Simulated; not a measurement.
## Single-point calculation, with input and output: C5HSi4 (part 1 of 3)

- system: C5HSi4 (slab, 10 atoms in the cell)
- method: DFT, PBEsol, plane waves, PAW, spin-polarised

The structure derives from an entry of the Crystallography Open Database.

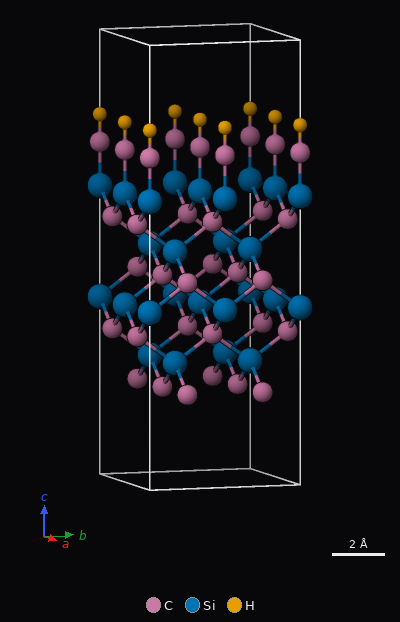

Figure 1. The structure (ball-and-stick view of the 2 × 2 repeat of the cell, with the vacuum cut short, seen slightly off an axis). An atom can appear more than once, as a periodic image.

**Summary**

| quantity | value |
| --- | --- |
| outcome | converged |
| electrons treated | 37 |
| free energy | −3728.5827 eV |
| Fermi energy | 0.276 eV |
| gap on the k-point mesh | none (metallic) |
| net moment of the cell | 1.11 μB |
| integrated absolute moment | 1.15 μB |
| largest force (length of the vector) | 2.444 eV/Å |
| hardware | 2 threads of Intel Xeon (Granite Rapids), 32 GiB of memory available, shared host |
| wall time | 25 s (CPU time 48 s) |
| peak memory | 0.68 GiB |

Settings chosen away from the usual ones: basis.xc_grid set to 1; scf.mixing.preconditioner set to ldos; scf.occupations.method set to methfessel_paxton (from gaussian); scf.occupations.width set to 0.15 (from 0.05). Warnings of the run: the state was not tested for a lower one.

**Input**
```yaml
crystal:
  lattice:
    - [3.0806203182, 0.0, 0.0]
    - [0.0, 3.0806203182, 0.0]
    - [0.0, 0.0, 27.7241463104]
  atoms:
    - { symbol: C, position: [0.0, 0.5, 0.3065919472] }
    - { symbol: Si, position: [0.5, 0.5, 0.3458776927] }
    - { symbol: C, position: [0.5, 0.0, 0.3851634383] }
    - { symbol: Si, position: [0.0, 0.0, 0.4244491839] }
    - { symbol: C, position: [0.0, 0.5, 0.4645348106] }
    - { symbol: Si, position: [0.5, 0.5, 0.5030506853] }
    - { symbol: C, position: [0.5, 0.0, 0.5432645462] }
    - { symbol: Si, position: [0.0, 0.0, 0.5812930217] }
    - { symbol: C, position: [0.0, 0.0, 0.6427731826], spin: 1.0 }
    - { symbol: H, position: [0.0, 0.0, 0.6817919566] }
basis:
  ecutwfc: 420
  xc_grid: 1
kpoints:
  mp_grid: { grid: [9, 9, 1] }
hamiltonian:
  xc: pbesol
scf:
  occupations: { method: methfessel_paxton, width: 0.15 }
  mixing: { preconditioner: ldos }
output:
  forces: true
  eigenvalues: true
magnetization:
  spin_polarized: true
efield:
  axis: 3
  dipole_correction: true
  ramp_width: 0.04
```

Launched with:
```bash
dft run input.yaml --threads 2 --pin off --max-ram 5120MiB --backend cpu --events-out ev --progress --plain --runs-dir out
```

**Log**
```
Engine: dft, x86_64-unknown-linux-gnu
Pseudopotentials: kind: paw
Pseudopotential: C, paw, valence charge 4, recommended cutoff 420 eV (normal), C.paw
Pseudopotential: Si, paw, valence charge 4, recommended cutoff 420 eV (normal), Si.paw
Pseudopotential: H, paw, valence charge 1, recommended cutoff 420 eV (normal), H.paw
Functional definition: PBEsol
  exchange = pbesol_x
  correlation = pbesol_c
Crystal: 10 atoms, lattice volume = 263.108 Å³
Basis set: ecut = 420 eV, 5173 PW (Γ)
Bands: 29, of which v1, the nominal top of the filled ones, is band 19 counted from 1 (18 counted from 0)
Symmetry: 4 space group operations
k-points: 25 of 81
Non-local potential: C, projectors of the file, l = 0: 2, l = 1: 2, l = 2: 1
Non-local potential: Si, projectors of the file, l = 0: 2, l = 1: 2, l = 2: 2
Non-local potential: H, projectors of the file, l = 0: 2, l = 1: 1
PAW form: soft (Blöchl's): semilocal exchange-correlation on the pseudo side does not see the compensation charge
PAW frozen core: C, regenerated for the run's functional, and the local potential with it (the file was generated under x = pbe(κ = 0.804, μ = 0.2195149727645171), c = pbe(β = 0.06672455060314922))
PAW frozen core: Si, regenerated for the run's functional, and the local potential with it (the file was generated under x = pbe(κ = 0.804, μ = 0.2195149727645171), c = pbe(β = 0.06672455060314922))
PAW one-centre angular grid: C, 110 points (default); XC on 64 Gauss nodes
PAW one-centre angular grid: Si, 110 points (default); XC on 64 Gauss nodes
PAW one-centre angular grid: H, 110 points (default); XC on 64 Gauss nodes
Initial density: superposition of atomic densities (neutral atoms: chi_scale 0, normalization atom)
Starting moments: Σ|m| = 1 μB on 1 of 10 sites
Initial wavefunctions: pseudopotential atomic-orbital guess
Functional: x = pbesol(κ = 0.804, μ = 0.12345679012345678), c = pbesol(β = 0.046)
spin=Collinear: LDOS preconditioning applied to the charge; magnetization (m = ρ↑ − ρ↓) channel mixes plain (no charge-response kernel on spin).
```
